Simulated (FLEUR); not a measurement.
## EuS: which magnetic order is lowest

Aim: find out whether EuS carries moments, and which collinear order costs least.

Main program and level: FLEUR MaX-R8.1; PBE with U = 6.7 eV, J = 0.7 eV on Eu f; all-electron FLAPW, Dirac cores, scalar-relativistic bands.

The database entry behind the starting cell differs from later determinations by our own check (0.1 to 0.3 % short, probably kX units), so it need not match the best structure at ambient conditions.

**1. The starting structure**

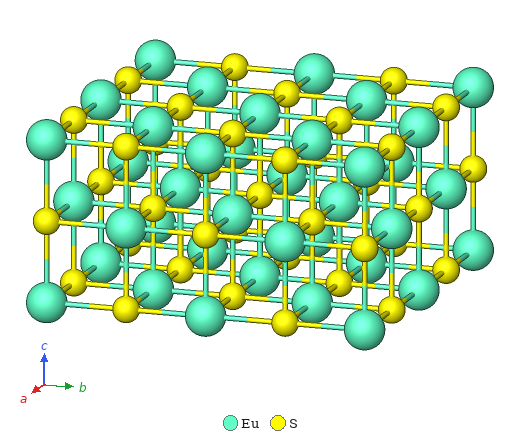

The cell as given, slightly off an axis (europium green, sulfur yellow). 2×2×1 cells are drawn. This picture shows the conventional cell, with its axes. Some periodic images of atoms are drawn too.

Coordinates:

```xyz
2
Lattice="0.0000 2.9785 2.9785 2.9785 0.0000 2.9785 2.9785 2.9785 0.0000" Properties=species:S:1:pos:R:3 pbc="T T T"
Eu    0.0000    0.0000    0.0000
S     2.9785    2.9785    2.9785
```

**2. Order 1, typed as ferro +**

The parallel start is the test of whether parallel moments hold. The U counters the self-interaction that shrinks the moments of a localised shell.

The file n_mmp_mat seeds the f occupations with whole cubic orbitals by Hund's first rule, so that the U acts from the first pass. inpgen writes inp.xml from crystal.txt; cutoffs, mixing, functional, smearing and local orbitals are then set in the file. The k list default-1 (kpts.xml, not shown) is a Γ-centred 6×6×6 mesh; where the ranks do not divide the number of points, some are split in two of half the weight.

Contents of inp.xml:

```
<?xml version="1.0" encoding="UTF-8" standalone="no"?>
<fleurInput fleurInputVersion="0.39">
   <comment>
      EuS
   </comment>
   <calculationSetup>
      <cutoffs Kmax="3.6" Gmax="10.8" GmaxXC="10.8" numbands="0"/>
      <scfLoop itmax="130" minDistance="0.0001" maxIterBroyd="15" imix="Anderson" alpha="0.05" precondParam="0.0" spinf="2.0" sdNocoIR="T"/>
      <coreElectrons ctail="T" frcor="F" kcrel="0" coretail_lmax="0"/>
      <xcFunctional name="pbe" relativisticCorrections="F"/>
      <magnetism jspins="2"/>
      <soc l_soc="F" theta="0.0" phi="0.0" spav="F"/>
      <expertModes spex="0" secvar="F"/>
      <geometryOptimization l_f="F" forcealpha="1.0" forcemix="BFGS" epsdisp="0.00001" epsforce="0.00001"/>
      <ldaU l_linMix="F" mixParam="0.05" spinf="1.0"/>
   </calculationSetup>
   <cell>
      <bzIntegration valenceElectrons="23.0" mode="hist" fermiSmearingEnergy="0.00293995">
         <kPointListSelection listName="default-1"/>
         <xi:include xmlns:xi="http://www.w3.org/2001/XInclude" href="kpts.xml"> </xi:include>
      </bzIntegration>
      <xi:include xmlns:xi="http://www.w3.org/2001/XInclude" href="sym.xml"> </xi:include>
      <bulkLattice scale="1.0">
         <bravaisMatrix>
            <row-1>    0.0000000000000000     5.6285492621210995     5.6285492621210995</row-1>
            <row-2>    5.6285492621210995     0.0000000000000000     5.6285492621210995</row-2>
            <row-3>    5.6285492621210995     5.6285492621210995     0.0000000000000000</row-3>
         </bravaisMatrix>
      </bulkLattice>
   </cell>
   <atomSpecies>
      <species name="Europium (7.000" element="Eu" atomicNumber="63">
         <mtSphere radius="2.8" gridPoints="925" logIncrement="0.014"/>
         <atomicCutoffs lmax="10" lnonsphr="8"/>
         <electronConfig flipSpins="F">
            <coreConfig>(1s1/2) (2s1/2) (2p1/2) (2p3/2) (3s1/2) (3p1/2) (3p3/2) (4s1/2) (3d3/2) (3d5/2) (4p1/2) (4p3/2) (4d3/2) (4d5/2)</coreConfig>
            <valenceConfig>(5s1/2) (5p1/2) (5p3/2) (6s1/2) (4f5/2) (4f7/2)</valenceConfig>
            <stateOccupation state="(4f5/2)" spinUp="3.0" spinDown="0.0"/>
            <stateOccupation state="(4f7/2)" spinUp="4.0" spinDown="0.0"/>
         </electronConfig>
         <energyParameters s="6" p="6" d="5" f="4"/>
         <ldaU l="3" U="6.7" J="0.7" l_amf="F"/>
         <lo type="SCLO" l="0" n="5" eDeriv="0"/>
         <lo type="SCLO" l="1" n="5" eDeriv="0"/>
      </species>
      <species name="Sulfur (S)" element="S" atomicNumber="16">
         <mtSphere radius="2.17" gridPoints="717" logIncrement="0.016"/>
         <atomicCutoffs lmax="8" lnonsphr="6"/>
         <electronConfig flipSpins="F">
            <coreConfig>(1s1/2) (2s1/2) (2p1/2) (2p3/2)</coreConfig>
            <valenceConfig>(3s1/2) (3p1/2) (3p3/2)</valenceConfig>
            <stateOccupation state="(3p1/2)" spinUp="0.666667" spinDown="0.666667"/>
            <stateOccupation state="(3p3/2)" spinUp="1.333333" spinDown="1.333333"/>
         </electronConfig>
         <energyParameters s="3" p="3" d="3" f="4"/>
      </species>
   </atomSpecies>
   <atomGroups>
      <atomGroup species="Europium (7.000">
         <relPos label="                   1">.0000000000 .0000000000 .0000000000</relPos>
         <force calculate="T" relaxXYZ="TTT"/>
      </atomGroup>
      <atomGroup species="Sulfur (S)">
         <relPos label="                   2">1.000/2.000 1.000/2.000 1.000/2.000</relPos>
         <force calculate="T" relaxXYZ="TTT"/>
      </atomGroup>
   </atomGroups>
   <output dos="F" band="F" slice="F">
      <bandDOS minEnergy="-.5*Htr" maxEnergy="0.5*Htr" sigma="0.015" storeEVData="T"/>
      <plotting iplot="0" polar="F">
         <plot TwoD="T" vec1="  1.0  0.0  0.0" vec2="  0.0  1.0  0.0" vec3="  0.0  0.0  1.0" zero="  0.0  0.0  0.0" file="plot"/>
      </plotting>
      <moessbauerParams electricFieldGradient="F" isomerShift="F" coreHyperfine="F" valenceHyperfine="F"/>
   </output>
</fleurInput>
```

Contents of crystal.txt:

```
EuS
&input film=F cartesian=F /
0.00000000000  2.97850000000  2.97850000000
2.97850000000  0.00000000000  2.97850000000
2.97850000000  2.97850000000  0.00000000000
1.8897261246
1.0 1.0 1.0

2
63 0.00000000000  0.00000000000  0.00000000000 : 7.000
16 0.50000000000  0.50000000000  0.50000000000

&kpt div1=6 div2=6 div3=6 gamma=T /
```

Command:

```console
OMP_NUM_THREADS=1 inpgen -f crystal.txt > inpgen.log  # inp.xml is then edited as shown
OMP_NUM_THREADS=1 mpirun -n 4 fleur_MPI > fleur.log
```

Output:

```text
Welcome to FLEUR        (www.flapw.de)
      MaX-Release 8.1          (www.max-centre.eu)

 ========== k-point set info ==========
 Selected k-point list: default-1
 k-point list type: mesh
 6 x 6 x 6
 Number of k points: 16

 ------------Calculation Setup---------------------------
 Number of MPI-tasks      :            4
 Number of PE/node        :            4
 Number of OMP-threads    :            1
 k-points in parallel     :            4
 pe's per k-point         :            1
 No of k-point loops      :            4
 Eigenvalue solver        :       lapack
 Number of basis functions:          307
 Approximate size of matrices (H+S) per k-point:         0.001 GB
 --------------------------------------------------------
 Iteration:     1   Distance:       6.68255458 me/bohr^3
 Iteration:     2   Distance:       5.92760150 me/bohr^3
 Iteration:     3   Distance:       2.80509077 me/bohr^3
 Iteration:     4   Distance:       2.13951692 me/bohr^3
 Iteration:     5   Distance:       1.47345728 me/bohr^3
 Iteration:     6   Distance:       0.33746710 me/bohr^3
 Iteration:     7   Distance:       0.28807360 me/bohr^3
 Iteration:     8   Distance:       0.05326420 me/bohr^3
 Iteration:     9   Distance:       0.04074800 me/bohr^3
 Iteration:    10   Distance:       0.01219191 me/bohr^3
 Iteration:    11   Distance:       0.00761067 me/bohr^3
 Iteration:    12   Distance:       0.00216534 me/bohr^3
 Iteration:    13   Distance:       0.00067140 me/bohr^3
 Iteration:    14   Distance:       0.00046109 me/bohr^3
 Iteration:    15   Distance:       0.00006521 me/bohr^3

 ********************************************************************
 Run finished successfully
 Stop message:
   all done
 ********************************************************************

--- out.xml (last complete iteration) ---
<iteration numberForCurrentRun="   15" overallNumber="   15">
         [... left out ...]
         <bandgap value="0.7040910206" units="eV"/>
         <sumValenceSingleParticleEnergies value="-2.8555407486" units="Htr"/>
         <FermiEnergy value="0.2429690260" units="Htr"/>
         <valenceDensity>
            <mtCharges spin="1">
               <mtCharge atomType="1" total="11.0501306" s="1.0408422" p="2.9369356" d="0.1817775" f="6.8874999"/>
               <mtCharge atomType="2" total="2.2108785" s="0.7461172" p="1.4546441" d="0.0088237" f="0.0010253"/>
            </mtCharges>
            <mtCharges spin="2">
               <mtCharge atomType="1" total="4.1072719" s="1.0336756" p="2.9083695" d="0.1427179" f="0.0193355"/>
               <mtCharge atomType="2" total="2.2718209" s="0.7518248" p="1.5155841" d="0.0037456" f="0.0005311"/>
            </mtCharges>
            <spinDependentCharge spin="1" total="15.0000000" interstitial="1.7389908" mtSpheres="13.2610092"/>
            <spinDependentCharge spin="2" total="8.0000000" interstitial="1.6209072" mtSpheres="6.3790928"/>
            <totalCharge value="23.0000000000"/>
         </valenceDensity>
         [... left out ...]
         <allElectronCharges>
            <spinDependentCharge spin="1" total="43.0000000" interstitial="1.7390430" mtSpheres="41.2609570"/>
            <spinDependentCharge spin="2" total="36.0000000" interstitial="1.6209615" mtSpheres="34.3790385"/>
            <totalCharge value="78.9999999864"/>
         </allElectronCharges>
         <magneticMomentsInMTSpheres units="muBohr">
            <globalMagMoment atomType="1" vec="0.00000   0.00000   6.94286"/>
            <localMagMoment atomType="1" vec="0.00000   0.00000   6.94286"/>
            <globalMagMoment atomType="2" vec="0.00000   0.00000  -0.06094"/>
            <localMagMoment atomType="2" vec="0.00000   0.00000  -0.06094"/>
         </magneticMomentsInMTSpheres>
         <moessbauerParams unitsHFF="kG" unitsIS="e/bohr^3" unitsEFG="Htr/bohr^2">
         </moessbauerParams>
         <totalEnergy value="   -11251.8275277969" units="Htr">
            <sumOfEigenvalues value="    -6896.8055324641">
               <coreElectrons value="-6893.9499917155"/>
               <valenceElectrons value="-2.8555407486"/>
            </sumOfEigenvalues>
            <densityCoulombPotentialIntegral value="-18746.6315871155"/>
            <densityEffectivePotentialIntegral value="-19098.4422390234"/>
            <chargeDenXCDenIntegral value="-269.4599228424"/>
            <FockExchangeEnergyValence value="0.0000000000"/>
            <FockExchangeEnergyCore value="0.0000000000"/>
            <atomTypeDependentContributions atomType="1">
               <electronNucleiInteractionDifferentMTs value="13304.3719665255"/>
               <MadelungTerm value="-27.2804720072"/>
            </atomTypeDependentContributions>
            <atomTypeDependentContributions atomType="2">
               <electronNucleiInteractionDifferentMTs value="472.3449678831"/>
               <MadelungTerm value="-7.4382498911"/>
            </atomTypeDependentContributions>
            <dftUCorrection value="-0.7471383508"/>
            <tkbTimesEntropy value="0.0000065472"/>
            <freeEnergy value="-11251.8275343440"/>
            <extrapolationTo0K value="-11251.8275310704"/>
         </totalEnergy>
         <ldaUDensityMatrix>
            <densityMatrixFor spin="1" atomType="1" uIndex="1" l="3" U="6.70000000" J="0.70000000">
               (+0.98410,+0.00000) (+0.00000,+0.00000) (+0.00000,+0.00000) (+0.00000,+0.00000) (+0.00006,+0.00000) (+0.00000,+0.00000) (+0.00000,+0.00000)
               (+0.00000,+0.00000) (+0.98352,+0.00000) (+0.00000,+0.00000) (+0.00000,+0.00000) (+0.00000,+0.00000) (+0.00049,+0.00000) (+0.00000,+0.00000)
               (+0.00000,+0.00000) (+0.00000,+0.00000) (+0.98406,+0.00000) (+0.00000,+0.00000) (+0.00000,+0.00000) (+0.00000,+0.00000) (+0.00006,+0.00000)
               (+0.00000,+0.00000) (+0.00000,+0.00000) (+0.00000,+0.00000) (+0.98414,+0.00000) (+0.00000,+0.00000) (+0.00000,+0.00000) (+0.00000,+0.00000)
               (+0.00006,+0.00000) (+0.00000,+0.00000) (+0.00000,+0.00000) (+0.00000,+0.00000) (+0.98406,+0.00000) (+0.00000,+0.00000) (+0.00000,+0.00000)
               (+0.00000,+0.00000) (+0.00049,+0.00000) (+0.00000,+0.00000) (+0.00000,+0.00000) (+0.00000,+0.00000) (+0.98352,+0.00000) (+0.00000,+0.00000)
               (+0.00000,+0.00000) (+0.00000,+0.00000) (+0.00006,+0.00000) (+0.00000,+0.00000) (+0.00000,+0.00000) (+0.00000,+0.00000) (+0.98410,+0.00000)
            </densityMatrixFor>
            <densityMatrixFor spin="2" atomType="1" uIndex="1" l="3" U="6.70000000" J="0.70000000">
               (+0.00367,+0.00000) (+0.00000,+0.00000) (+0.00000,+0.00000) (+0.00000,+0.00000) (+0.00178,+0.00000) (+0.00000,+0.00000) (+0.00000,+0.00000)
               (+0.00000,+0.00000) (+0.00071,+0.00000) (+0.00000,+0.00000) (+0.00000,+0.00000) (+0.00000,+0.00000) (+0.00066,+0.00000) (+0.00000,+0.00000)
               (+0.00000,+0.00000) (+0.00000,+0.00000) (+0.00275,+0.00000) (+0.00000,+0.00000) (+0.00000,+0.00000) (+0.00000,+0.00000) (+0.00178,+0.00000)
               (+0.00000,+0.00000) (+0.00000,+0.00000) (+0.00000,+0.00000) (+0.00505,+0.00000) (+0.00000,+0.00000) (+0.00000,+0.00000) (+0.00000,+0.00000)
               (+0.00178,+0.00000) (+0.00000,+0.00000) (+0.00000,+0.00000) (+0.00000,+0.00000) (+0.00275,+0.00000) (+0.00000,+0.00000) (+0.00000,+0.00000)
               (+0.00000,+0.00000) (+0.00066,+0.00000) (+0.00000,+0.00000) (+0.00000,+0.00000) (+0.00000,+0.00000) (+0.00071,+0.00000) (+0.00000,+0.00000)
               (+0.00000,+0.00000) (+0.00000,+0.00000) (+0.00178,+0.00000) (+0.00000,+0.00000) (+0.00000,+0.00000) (+0.00000,+0.00000) (+0.00367,+0.00000)
            </densityMatrixFor>
         </ldaUDensityMatrix>
         <ldaUDensityMatrixConvergence>
            <distance spin="1" distance="0.000001"/>
            <distance spin="2" distance="0.000000"/>
         </ldaUDensityMatrixConvergence>
         <densityConvergence units="me/bohr^3">
            <chargeDensity spin="1" distance="0.0000357804"/>
            <chargeDensity spin="2" distance="0.0000331077"/>
            <overallChargeDensity distance="0.0000652136"/>
            <spinDensity distance="0.0000223586"/>
         </densityConvergence>
      </iteration>
```

Wall time 11 s (4 MPI ranks of Intel Xeon Platinum 8488C (Sapphire Rapids), shared host); peak memory 0.26 GiB.

Spin moment in the muffin-tin sphere by atom:

```tsv
atom	spin moment in the muffin-tin sphere (μB)
Eu1	6.94
S2	-0.06
```

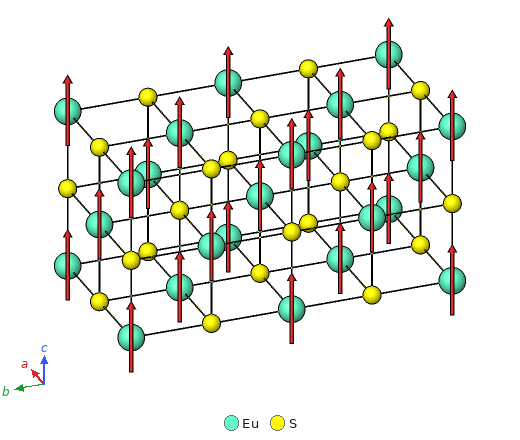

Spin moment in the muffin-tin sphere as arrows, the longest 6.94 μB. Up and down stand for the sign. Arrows give size and sign along the axis of quantisation, drawn up and down the page. 1×2×1 conventional cells are drawn. Some periodic images of atoms are drawn too.

Read from the output:

| Quantity | Value |
| --- | --- |
| free energy | -306177.8250 eV |
| program's band gap on this mesh (in a metal only a level spacing) | 0.7041 eV |
| magnetization | 7 μB |
| final state | ferromagnetic, with opposed induced moments |

After 15 cycles the largest moment stands at 6.94 μB.

(Part 1 of 3 ends here.)

[Logs and program files are shortened in this print: banners, set-up blocks, solver, clock and traceback lines can be left out without a mark of their own.]

[Logs are printed without paths, hosts, clocks, repeated set-up lines and the standing remarks that a program may print on its own settings, such as how far it seeks lower states.]

[Hosts, paths, dates, database ids (printed as entryN), source tags and the programs' standing remarks are cut or masked in the printed files.]

[Where a cell is said to come from a database of computed structures, the database is the Materials Project.]
